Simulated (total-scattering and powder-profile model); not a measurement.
# Ba₂Bi: the same G(r) from short and from long data

Ba₂Bi, tetragonal, space group I4/mmm (No. 139), with a = 5.354 Å and c = 19.329 Å (computed by DFT). G(r) was computed from the structure for X-rays, with the data cut at Q = 8 and 20 Å⁻¹.

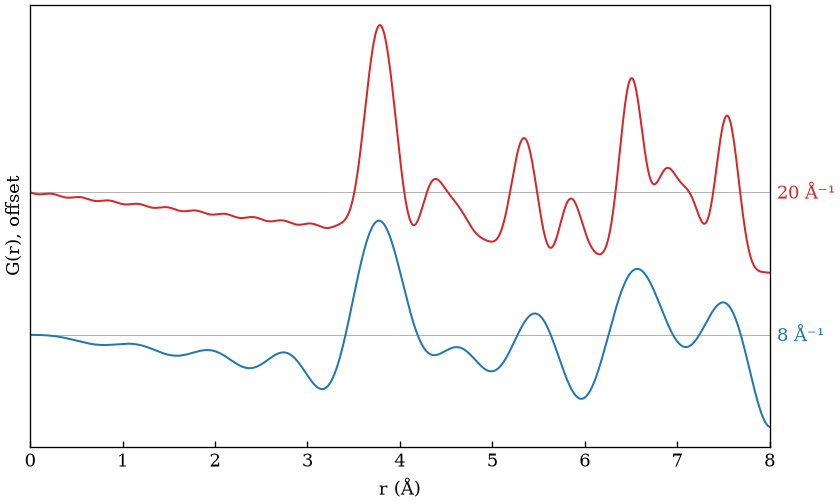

Two distances can be told apart only if they differ by about π/Q_max, which is 0.39 Å at 8 Å⁻¹ and 0.16 Å at 20 Å⁻¹. Thermal motion sets another limit: the pairs at the first distance alone give a peak about 0.26 Å wide, however far the data go. The cut also leaves ripples around every peak, with a period of about 2π/Q_max, 0.79 Å in the lowest curve. They are no distances, though they look like small peaks. The run says nothing on whether this crystal structure is the stable one.
